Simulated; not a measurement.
## Run report: CoO, geometry relaxation (part 1 of 5)

System: CoO (slab, 10 atoms in the cell).
Method: DFT PBE, scalar-relativistic, plane waves, PAW, spin-polarised.

The structure derives from an entry of the Crystallography Open Database. The input holds or restrains some coordinates. Forces given for the steps count only the free coordinates. It belongs to a series of runs on one base structure; here: clean surface, atoms relaxed. Figures and captions count atoms from 1; the log counts them from 0 in places.

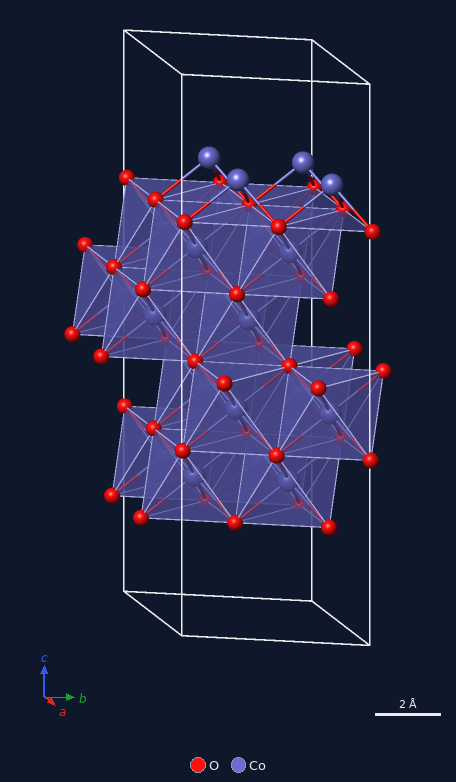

Figure 1. The input geometry (polyhedral view of the 2 × 2 repeat of the cell, with the vacuum cut short, seen slightly off an axis; polyhedra are completed across the faces of the cell). An atom can appear more than once, as a periodic image.

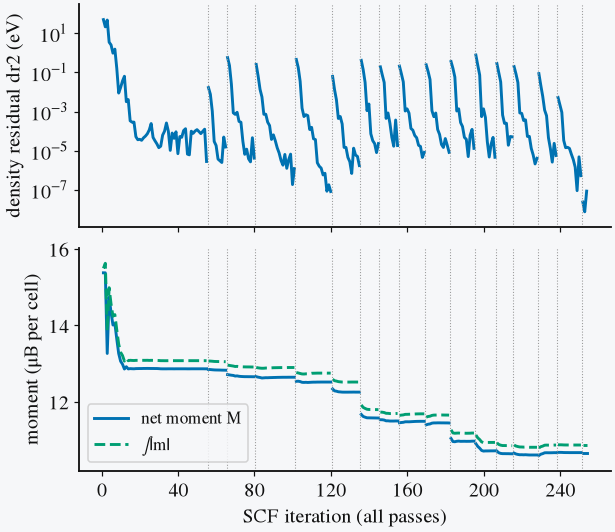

Figure 2. Convergence of the self-consistent field: density residual dr2 and magnetic moment against the SCF iteration. The dotted lines part the SCF passes of the relaxation: geometry steps, rejected trials and re-solves on a re-selected basis. The 17 passes take 3 to 55 iterations each, 254 in all. The net moment goes from 15.4 to 10.7 μB per cell.

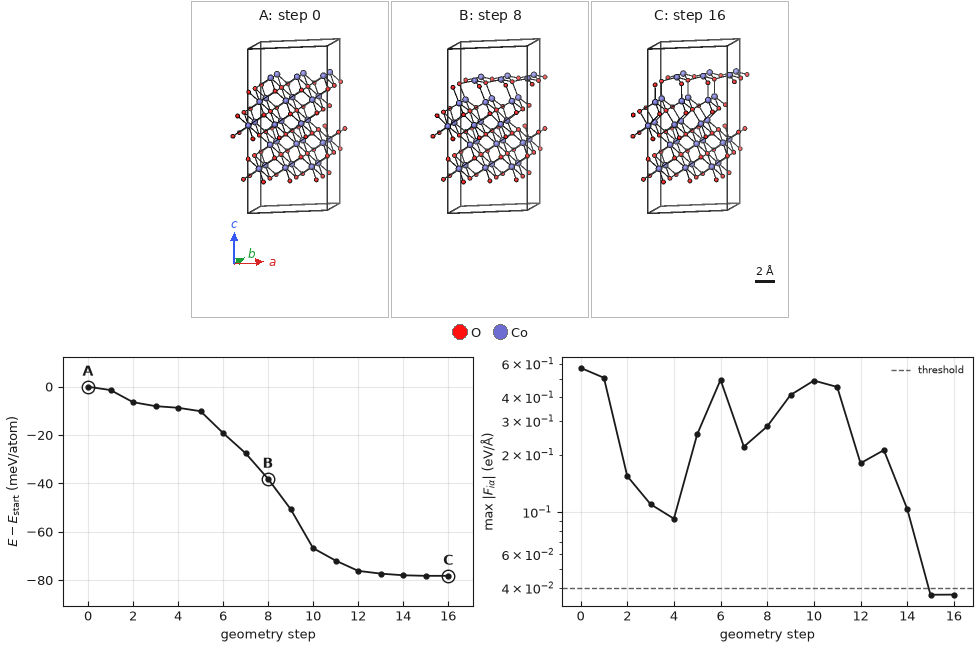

Figure 3. Frames of the restrained relaxation (ball-and-stick view of the 3 × 2 repeat of the cell, with the vacuum cut short, with bonded neighbours outside it, seen slightly off an axis) above the curves, on which the letters mark them (the first geometry is step 0 here and step 1 in the log).

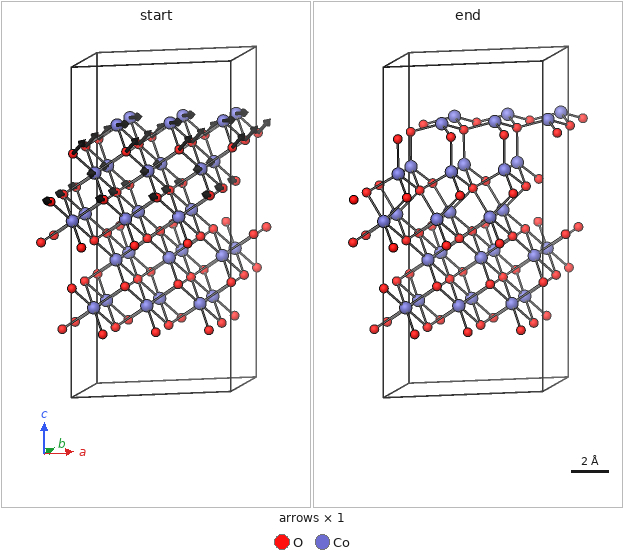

Figure 4. Before (left) and after (right) the restrained relaxation, at one scale (ball-and-stick view of the 3 × 2 repeat of the cell, with the vacuum cut short, with bonded neighbours outside it, seen slightly off an axis). The black arrows give the displacements, at true length. The largest move is that of O9, 1.23 Å. By element the largest moves are O 1.23 Å, Co 0.99 Å. The cell stays as it was. Among the contacts that change: Co8–O9 2.133 → 3.532 Å, Co6–O7 2.107 → 2.752 Å, O9–Co10 2.133 → 1.806 Å, O7–Co8 2.107 → 1.997 Å. Bonds break: Co6–O7 (2.11 → 2.75 Å), Co8–O9 (2.13 → 3.53 Å). Among the angles that change: Co8–O9–Co10 180.0° → 107.2°, O7–Co8–O9 180.0° → 123.1°, O7–Co8–O9 90.0° → 120.7°. Over 16 geometry steps the energy falls by 78.2 meV per atom. Largest force component: 0.57 eV/Å at the start, 0.037 eV/Å at the end. (Atoms are counted from 1 in the order of the input.)

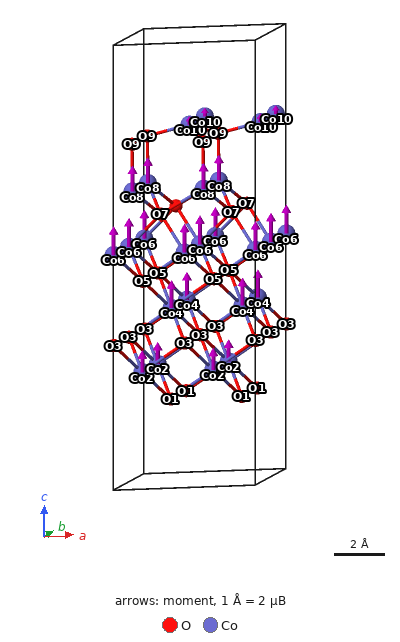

Figure 5. Magnetic moments of the sites as pink arrows (ball-and-stick view of the 2 × 2 repeat of the cell, with the vacuum cut short, seen slightly off an axis; atoms are numbered from 1 in the order of the input); small moments hardly show. The run is collinear, so the axis drawn is arbitrary. Site moments: Co6 (2.35 μB); Co4 (2.26 μB); Co8 (2.10 μB); Co2 (1.79 μB); Co10 (0.70 μB); O7 (0.31 μB); O5 (0.27 μB), among others. They are counted near the atoms and needn't add up to the moment of the cell.

The input and output of the run follow.

## Input file
```yaml
crystal:
  lattice:
    - [2.99810462, 0.0, 0.0]
    - [1.48110321, 2.60671528, 0.0]
    - [0.0, 0.0, 28.0369976284]
  atoms:
    - { symbol: O, position: [0.66933814, 0.66933814, 0.3031708356] }
    - { symbol: Co, position: [0.33867627, 0.33867627, 0.3469106534], spin: 3.0 }
    - { symbol: O, position: [0.00801441, 0.00801441, 0.3906504608] }
    - { symbol: Co, position: [0.67735254, 0.67735254, 0.4343902785], spin: 3.0 }
    - { symbol: O, position: [0.34669068, 0.34669068, 0.4781300963] }
    - { symbol: Co, position: [0.01602882, 0.01602882, 0.5218699037], spin: 3.0 }
    - { symbol: O, position: [0.68536695, 0.68536695, 0.5656097215] }
    - { symbol: Co, position: [0.35470509, 0.35470509, 0.6093495392], spin: 3.0 }
    - { symbol: O, position: [0.02404322, 0.02404322, 0.6530893466] }
    - { symbol: Co, position: [0.69338136, 0.69338136, 0.6968291644], spin: 3.0 }
basis:
  ecutwfc: 420.0
  fft_grid_basis: typed
kpoints:
  mp_grid: { grid: [10, 10, 1] }
hamiltonian:
  xc: pbe
  pseudopotentials: { kind: paw }
scf:
  occupations: { method: gaussian, width: 0.05 }
output:
  forces: true
  eigenvalues: true
  populations: true
efield:
  axis: 3
  dipole_correction: true
  ramp_width: 0.04
magnetization:
  spin_polarized: true
relax:
  adjacent_minimum: "off"
  f_tol: 0.04
  max_steps: 40
  constraints: [{ sites: [0, 1, 2, 3, 4] }]
```

Launched with:
```bash
dft run input.yaml --threads 2 --pin off --max-ram 4423MiB --backend cpu --events-out ev --progress --plain --runs-dir out
```

## The program's output
```
Engine: dft, x86_64-unknown-linux-gnu
Pseudopotentials: kind: paw
Pseudopotential: O, paw, valence charge 6, recommended cutoff 420 eV (normal), O.paw
Pseudopotential: Co, paw, valence charge 17, recommended cutoff 420 eV (normal), Co.paw
Functional definition: PBE
  parameter kappa = 0.804
  parameter beta = 0.06672455060314922
  exchange = pbe_x(kappa = kappa, mu = beta*pi^2/3)
  correlation = pbe_c(beta = beta)
Crystal: 10 atoms, lattice volume = 219.115 Å³
Basis set: ecut = 420 eV, 4161 PW (Γ), exchange–correlation on 48×48×384 points (8 copies of the dense FFT grid, shifted against one another)
Bands: 78, of which v1, the nominal top of the filled ones, is band 58 counted from 1 (57 counted from 0)
Symmetry: 2 space group operations
k-points: 31 of 100 (time reversal used)
Non-local potential: O, projectors of the file, l = 0: 2, l = 1: 2, l = 2: 1
Non-local potential: Co, projectors of the file, l = 0: 3, l = 1: 2, l = 2: 3, l = 3: 1
PAW form: soft (Blöchl's): semilocal exchange-correlation on the pseudo side does not see the compensation charge
PAW one-centre angular grid: O, 110 points (default); XC on 64 Gauss nodes
PAW one-centre angular grid: Co, 590 points (default); XC on 64 Gauss nodes
Initial density: superposition of atomic densities (neutral atoms: chi_scale 0, normalization atom)
Starting moments: Σ|m| = 15 μB on 5 of 10 sites
Initial wavefunctions: pseudopotential atomic-orbital guess
Functional: x = pbe(κ = 0.804, μ = 0.2195149727645171), c = pbe(β = 0.06672455060314922)
```

Time and hardware: the PBE relaxation behind this (10 atoms in its input) took 26 min on 2 threads of Intel Xeon Platinum 8259CL (Skylake/Cascade Lake), with a peak memory of 1.1 GiB. The host was shared with other jobs. The program was a development build.
